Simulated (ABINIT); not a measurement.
# Phonons of Au with LDA, PBEsol and PBE

Gold (Au) in the cubic space group Fm3̄m. Each set was computed in ABINIT at the lattice constants that its functional gives at zero pressure. All runs share their settings: phonons by linear response on a 4 × 4 × 4 mesh of wavevectors (a plane-wave cutoff of 871 eV and 12 × 12 × 12 k-points).

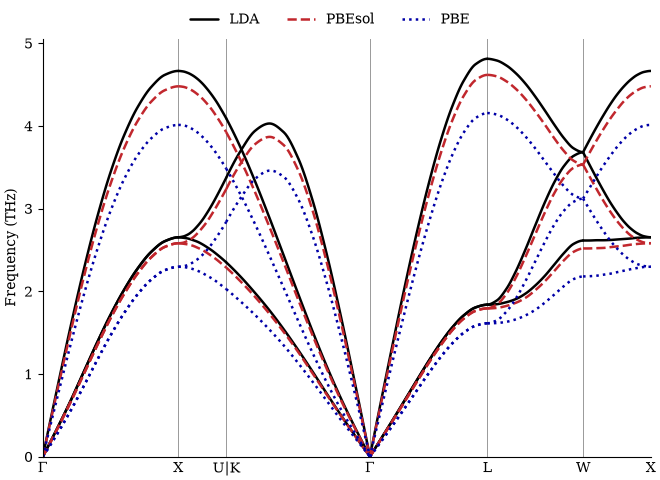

```
functional  lattice constants  highest frequency on the path
       LDA        a = 4.045 Å                       4.81 THz
    PBEsol        a = 4.080 Å                       4.62 THz
       PBE        a = 4.155 Å                       4.16 THz
```

The larger the cell, the lower the top of the spectrum: from LDA to PBE the volume grows by 8.4 % and the highest frequency falls by 13.6 %. At X the lowest branch lies at 2.65 THz (LDA), 2.58 THz (PBEsol) and 2.30 THz (PBE).

Measured cost of this study's runs, whether or not they are used above (ABINIT, Au, 1 atom, k-mesh 12×12×12, cutoff 32 Ha), on shared hosts:

| run | level | q-mesh | hardware | wall time |
| --- | --- | --- | --- | --- |
| single point | LDA | – | 8 MPI ranks of AMD EPYC 9B14 (Zen 4) | 5.7 s |
| phonons by linear response | LDA | 4×4×4 | 8 MPI ranks of AMD EPYC 9B14 (Zen 4) | 17 min |
| phonon dispersion | LDA | 4×4×4 | 1 thread of AMD EPYC 9B14 (Zen 4) | 0.66 s |
| single point | PBEsol | – | 8 MPI ranks of Arm Neoverse V1 | 7.4 s |
| phonons by linear response | PBEsol | 4×4×4 | 8 MPI ranks of Arm Neoverse V1 | 25 min |
| phonon dispersion | PBEsol | 4×4×4 | 1 thread of Arm Neoverse V1 | 0.53 s |
| single point | PBE | – | 8 MPI ranks of Intel Xeon Platinum 8581C at 2.30GHz (Emerald Rapids) | 5 s |
| phonons by linear response | PBE | 4×4×4 | 8 MPI ranks of Intel Xeon Platinum 8581C at 2.30GHz (Emerald Rapids) | 16 min |
| phonon dispersion | PBE | 4×4×4 | 1 thread of Intel Xeon Platinum 8581C at 2.30GHz (Emerald Rapids) | 0.64 s |

Each time is that of one step. Some steps read the files of earlier runs, which need not all be listed here.
